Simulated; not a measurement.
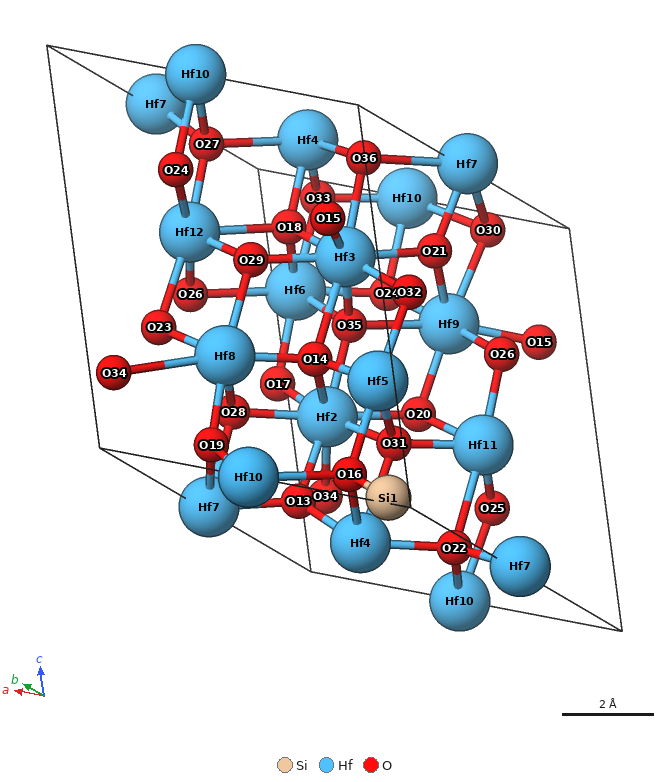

Fig. 1: The structure (ball-and-stick view of the cell of the calculation, seen at an oblique angle; atoms are numbered from 1 in the order of the input). An atom can appear more than once, as a periodic image.

Single-point calculation of Hf₁₁SiO₂₄ (part 1 of 2)

- system: Hf₁₁SiO₂₄ (defect cell, 36 atoms in the cell)
- method: DFT PBE, scalar-relativistic, plane waves, PAW, spin-polarised

The structure derives from an entry of the Crystallography Open Database. Figures and captions count atoms from 1; the log counts them from 0 in places.

**What the program printed**
```
Warning: checkpoint.read: spin seed differs: saved 33b0f8d4e340…, current 3be25e9ed831…; the loaded state replaces the seed-built initial guess (but the starting_ns of a DFT+U solve that opens without the state's occupation matrices), so the run may converge into the producing seed's basin, or, where the symmetry group that follows from this deck's starting moments and starting_ns does not hold the saved magnetisation, lose that magnetisation at its first build. Where atoms have moved since the state was saved, this difference can also decide whether moments are moved with them. A self-consistent run of this deck without the state starts from its starting moments and, under a DFT+U term, its starting_ns
scf.n_extra_bands = 14 over 217 filled bands (N_el = 434.0): the run solves 231 bands
Engine: dft, aarch64-unknown-linux-gnu
Pseudopotentials: kind: paw
Pseudopotential: Si, paw, valence charge 4, recommended cutoff 420 eV (normal), Si.paw
Pseudopotential: Hf, paw, valence charge 26, recommended cutoff 420 eV (normal), Hf.paw
Pseudopotential: O, paw, valence charge 6, recommended cutoff 420 eV (normal), O.paw
Functional definition: PBE
  parameter kappa = 0.804
  parameter beta = 0.06672455060314922
  exchange = pbe_x(kappa = kappa, mu = beta*pi^2/3)
  correlation = pbe_c(beta = beta)
Crystal: 36 atoms, lattice volume = 401.475 Å³
Basis set: ecut = 420 eV, 7857 PW (Γ), exchange–correlation on 100×100×128 points (8 copies of the dense FFT grid, shifted against one another)
Bands: 231, of which v1, the nominal top of the filled ones, is band 217 counted from 1 (216 counted from 0)
Symmetry: 1 space group operations
Space group: P1 (ITA 1), of the structure as read, at distance tolerance 7.4e-5 Å
k-points: 8
Non-local potential: Si, projectors of the file, l = 0: 2, l = 1: 2, l = 2: 2
Non-local potential: Hf, projectors of the file, l = 0: 3, l = 1: 2, l = 2: 2, l = 3: 3
Non-local potential: O, projectors of the file, l = 0: 2, l = 1: 2, l = 2: 1
PAW form: soft (Blöchl's): semilocal exchange-correlation on the pseudo side does not see the compensation charge
PAW one-centre angular grid: Si, 110 points (default); XC on 64 Gauss nodes
PAW one-centre angular grid: Hf, 590 points (default); XC on 64 Gauss nodes
PAW one-centre angular grid: O, 110 points (default); XC on 64 Gauss nodes
Initial density: read from a saved state, or passed on in memory by an earlier SCF of this step, an earlier step, the calling program or the single point that the run made first
Stability of the state it starts from, as read at its close in the collinear treatment: not read negative (Ritz values of 1 − χ₀K, real part plus size of imaginary part, from 0.91 to 0.95, by its mixing steps under no symmetry); its run was given moments
Initial wavefunctions: pseudopotential atomic-orbital guess
Functional: x = pbe(κ = 0.804, μ = 0.2195149727645171), c = pbe(β = 0.06672455060314922)
iter 1 solved again at ethr=7.69e-8 eV; its pass at ethr=3.10e-3 eV (dr2=3.34e-4 eV) is discarded
SCF iter   1: F=—  HF=-187248.741761 eV  |F-HF|=—  |Δ(HF+E_count)|=         —  Δρ=1.80e-6 (↑1.80e-6 ↓1.76e-6)  dr2=4.96e-8  dr2_m=1.07e-11  M=0.000 μB ∫|m|=0.000 μB  β_m=0.30  ethr=7.69e-8  ⟨swp⟩=3.9  Hψ=25068  notcnv=0
eigensolver tolerance schedule: the retry pair's looser diagonalisation over-reported the residual by 6724.43 of it (diagonalisation noise at 0.20 of the residual, at the tolerance the schedule requests for it); recorded, not acted on — ethr = c·dr2/N_el stays at c = 1.0e-1
preconditioner: auto → Resta (q_TF=auto, 2.764 Å⁻¹)  ε∞=6.2  [insulator: Δε(μ)=4.461 eV  Ē_g=16.574 eV  σ=0.050 eV  W_gap=1.00  n_scr=148 (ndim 8)  ℏωp=37.6 eV  f_vac=0.059  D(μ)=0.00/eV (n_scr^D=0)  ε∞_Penn≈6.2]
spin=Collinear: Resta preconditioning applied to the charge; magnetization (m = ρ↑ − ρ↓) channel mixes plain (no charge-response kernel on spin).
SCF iter   2: F=—  HF=-187248.741396 eV  |F-HF|=—  |Δ(HF+E_count)|=   3.66e-4  Δρ=1.19e-6 (↑1.19e-6 ↓1.18e-6)  dr2=2.66e-8  dr2_m=6.81e-12  M=0.000 μB ∫|m|=0.000 μB  β_m=0.45  ethr=1.14e-11  ⟨swp⟩=9.6  Hψ=17519  notcnv=0
SCF iter   3: F=-187248.741396 eV  HF=-187248.741396 eV  |F-HF|=8.50e-9  |Δ(HF+E_count)|=   1.41e-8  Δρ=7.24e-7 (↑7.24e-7 ↓7.14e-7)  dr2=1.08e-8  dr2_m=2.16e-12  M=0.000 μB ∫|m|=0.000 μB  ethr=6.12e-12  ⟨swp⟩=2.0  Hψ=9240  notcnv=0
SCF 1 converged in 3 iterations: F = -187248.741396 eV  dr2 = 1.08e-8
  greatest PAW one-centre occupation: 0.999 electrons in one spin orbital (limit 2), on the Hf atom at site 1 (counted from 0), in its partial waves of l = 0
NSCF: frozen V_eff on 8 k-points
SCF converged after 3 iterations
Magnetization: 0.0000 μB (217.0000 up, 217.0000 down)
Absolute magnetization: 0.0000 μB (∫|ρ↑−ρ↓|, with the PAW one-centre terms)
Spin contamination: 0.0000 ħ² per cell (⟨S²⟩ above its minimum at these occupations)
Per-site moments (μB) at R_I (Å): [(3.198954083666416e-8, 0.6787822561831013), (1.0417365868519687e-8, 0.8678001148127004), (1.3425920910228297e-8, 0.8569755356713346), (2.313349909456604e-8, 0.8229416723632512), (8.257607244471009e-9, 0.8478740537127013), (1.900652260193885e-8, 0.845794834193019), (2.000152445075728e-8, 0.8291071813052704), (1.046059037819884e-8, 0.838713021580043), (1.4957299302284376e-8, 0.8534728949782827), (2.7170093163568303e-8, 0.8392025080334944), (2.9331166341935656e-10, 0.8299965006748837), (9.56847460528867e-10, 0.8316907300436754), (-1.3064959393483032e-7, 0.8229416723632512), (-5.5336525012358006e-9, 0.8439620463461669), (-1.5918072115037987e-7, 0.845794834193019), (-1.0529492226093617e-7, 0.7011952249764655), (-2.306809256656417e-9, 0.849705708090248), (-5.5293445894749606e-9, 0.8531059766908757), (-1.2688625945867051e-7, 0.838713021580043), (-4.474925848976232e-9, 0.8547655451477436), (-5.666846275941289e-9, 0.8505198672653684), (-2.9480043870752627e-9, 0.8620987544613636), (-2.7018609960908184e-9, 0.8478740537127013), (-4.408270648946132e-9, 0.8572886419294), (1.1983781037172336e-9, 0.8404078482697569), (1.0049468207047027e-9, 0.8528061867086525), (-2.971000292212835e-10, 0.8408423679411028), (-1.2824932321383095e-9, 0.8339138791945561), (-7.540519276598626e-10, 0.8316907300436754), (-1.2853518291356985e-7, 0.6787822561831013), (1.6046698054511737e-9, 0.8299965006748837), (-1.4700951025350393e-9, 0.8433969297001569), (-1.83339524890851e-7, 0.8392025080334944), (-1.2997962895614549e-7, 0.6854380379543406), (-1.7670602497258163e-9, 0.8678001148127004), (-1.2652875841312002e-7, 0.686522616122766)]
Free energy (F): -187248.741396 eV
Harris-Foulkes:  -187248.741396 eV  (|F-HF|=8.50e-9)
Internal energy: -187248.741396 eV  (E = F + TS)
E sigma→0 (E₀):  -187248.741396 eV
Fermi energy:    16.319686 eV
--- Per-component energies (eV) ---
  E_band       = 107.566210
  E_kinetic    = 8892.710974
  E_local      = -68607.200588  (includes V_loc(G=0)·N_el)
  E_nonlocal   = -12497.854210
  E_hartree    = 31369.548789
  E_xc         = -5130.165379
  E_vxc        = -5240.610816  (∫ρ·V_xc dr)
  E_paw        = -80504.409267  (= ΣΔE_a)
  E_vpaw       = 14821.360756  (= ΣTr[D̂ρ^β])
  E_aug_tail   = 0.059536  (compensation charges beyond the density's cutoff)
  E_ewald      = -60771.431251
  E_smearing   = -0.000000  (= −TS)
  E_closure    = 0.000000  (closes the sum)
  Σ components = -187248.741396   (vs F -187248.741396, Δ=0.00e0)
--- Forces (eV/Å), atoms counted from 1 ---
  atom   1  Si     0.00243771    -0.00391748     0.00282016
  atom   2  Hf    -0.00356596     0.00019902     0.00220410
  atom   3  Hf     0.00469395    -0.00066556    -0.00263990
  atom   4  Hf     0.00354479     0.00005816     0.00002554
  atom   5  Hf    -0.00085018    -0.00281666     0.00886885
  atom   6  Hf    -0.00071322     0.00073712     0.00106840
  atom   7  Hf    -0.00246442    -0.00021438    -0.00110704
  atom   8  Hf    -0.00089422    -0.00517195     0.00012970
  atom   9  Hf     0.00640142     0.00290705     0.00115345
  atom  10  Hf     0.00608500    -0.00051831    -0.00143910
  atom  11  Hf    -0.00390196    -0.00679132     0.00038241
  atom  12  Hf     0.00245774     0.00362054    -0.00314882
  atom  13  O      0.00018876     0.00364894    -0.00371662
  atom  14  O     -0.00088403     0.00127523     0.00411856
  atom  15  O     -0.00053156    -0.00165215     0.00025543
  atom  16  O     -0.00230446     0.00878610    -0.00774100
  atom  17  O      0.00034577    -0.00106800     0.00003250
  atom  18  O     -0.00059361     0.00032294     0.00019914
  atom  19  O     -0.00026479     0.00558241    -0.00341395
  atom  20  O     -0.00195352    -0.00063987     0.00024911
  atom  21  O     -0.00204466    -0.00190720    -0.00158608
  atom  22  O      0.00046055     0.00094498    -0.00014502
  atom  23  O      0.00060094    -0.00063175    -0.00076353
  atom  24  O      0.00022317    -0.00220598     0.00149949
  atom  25  O      0.00191684     0.00544479    -0.00040008
  atom  26  O     -0.00031016     0.00055348    -0.00018555
  atom  27  O     -0.00195086     0.00004334    -0.00070846
  atom  28  O     -0.00022905     0.00113935     0.00137197
  atom  29  O      0.00027716    -0.00086399     0.00020254
  atom  30  O     -0.00299831     0.00240337     0.00271541
  atom  31  O     -0.00124627    -0.00069590    -0.00026393
  atom  32  O     -0.00076298     0.00011394    -0.00081226
  atom  33  O      0.00229427    -0.00371729     0.00534849
  atom  34  O     -0.00184154     0.00052997    -0.00314624
  atom  35  O      0.00004986     0.00008641    -0.00193414
  atom  36  O     -0.00163580    -0.00495215     0.00055913
  max |Σ_I F_I| component: 5.26e-5 eV/Å
--- Band table (eV; the first three rows and the last of 16) ---
  k-point 0 ↑: bands = ["-46.4546", "-46.4515", "-46.4494", "-46.4034", "-46.3823", "-46.3559", "-46.3517", "-46.2585", "-46.2498", "-46.2259", "-46.1842", "-15.3927", "-15.3764", "-15.3689", "-15.3426", "-15.3350", "-15.3230", "-15.3161", "-15.2900", "-15.2676", "-15.2562", "-15.2306", "-15.1703", "-15.1437", "-15.1282", "-15.1113", "-15.0982", "-15.0756", "-15.0674", "-15.0537", "-15.0424", "-15.0346", "-14.9965", "-14.9856", "-14.9843", "-14.9716", "-14.9676", "-14.9545", "-14.9515", "-14.9467",
      "-14.9241", "-14.8975", "-14.8813", "-14.8697", "-4.7776", "-3.7224", "-3.3540", "-3.2133", "-3.1823", "-3.0115", "-2.7864", "-2.7617", "-2.6997", "-2.6143", "-2.3959", "-2.3238", "-2.2941", "-2.1988", "-2.1518", "-2.1367", "-2.0892", "-2.0183", "-1.9927", "-1.9235", "-1.8949", "-1.7859", "-1.7272", "-1.4880", "3.6318", "3.6322", "3.6467", "3.6503", "3.6594", "3.6615", "3.6625", "3.6633", "3.6676", "3.6707", "3.6720", "3.6753",
      "3.6768", "3.6791", "3.6796", "3.6824", "3.6879", "3.6898", "3.6926", "3.6953", "3.6975", "3.7022", "3.7050", "3.7149", "3.7238", "3.7309", "3.7327", "3.7344", "3.7446", "3.7467", "3.7503", "3.7521", "3.7537", "3.7566", "3.7606", "3.7615", "3.7639", "3.7704", "3.7739", "3.7765", "3.7803", "3.7836", "3.7894", "3.7988", "3.8037", "3.8095", "3.8144", "3.8179", "3.8409", "3.8577", "3.8607", "3.8635",
      "3.8689", "3.8709", "3.8723", "3.8773", "3.8879", "3.8919", "3.8949", "3.8989", "3.9054", "3.9124", "3.9139", "3.9187", "3.9255", "3.9276", "3.9404", "3.9447", "3.9486", "3.9523", "3.9567", "3.9592", "3.9631", "3.9695", "3.9882", "3.9934", "4.0313", "7.5165", "8.5987", "8.6701", "8.8730", "8.8787", "9.2941", "9.3743", "9.4444", "9.4999", "9.6168", "9.7002", "9.8123", "9.8484", "9.9358", "10.0493",
      "10.0907", "10.1593", "10.2571", "10.3728", "10.4262", "10.5076", "10.5731", "10.7085", "10.7316", "10.7455", "10.8012", "10.8476", "10.8794", "10.9988", "11.0501", "11.1106", "11.2155", "11.2922", "11.3813", "11.4160", "11.5415", "11.5966", "11.7219", "11.8960", "12.0436", "12.0795", "12.3481", "12.3598", "12.4042", "12.4360", "12.5409", "12.5670", "12.6205", "12.6492", "12.6699", "12.6892", "12.7372", "12.8107", "12.8644", "12.9035",
      "12.9246", "13.0617", "13.1090", "13.1673", "13.1882", "13.2884", "13.3034", "13.3844", "13.4398", "13.5758", "13.6556", "13.7176", "13.7449", "13.8062", "13.8321", "13.9057", "14.0123", "18.5501", "18.6935", "18.8594", "18.9710", "19.1152", "19.1745", "19.2617", "19.3073", "19.3530", "19.4306", "19.4456", "19.5487", "19.5839", "19.6505"]
```

Timing: the run behind this (36 atoms in its input, 3 SCF iterations) needed 5.3 min (wall time) on 4 threads of Arm Neoverse V1, with a peak memory of 3 GiB. The command was `dft run input.yaml --threads 4 --pin off --max-ram 10240MiB --backend cpu --events-out ev --progress --plain --runs-dir out`. The host was shared, and the program was a development build.
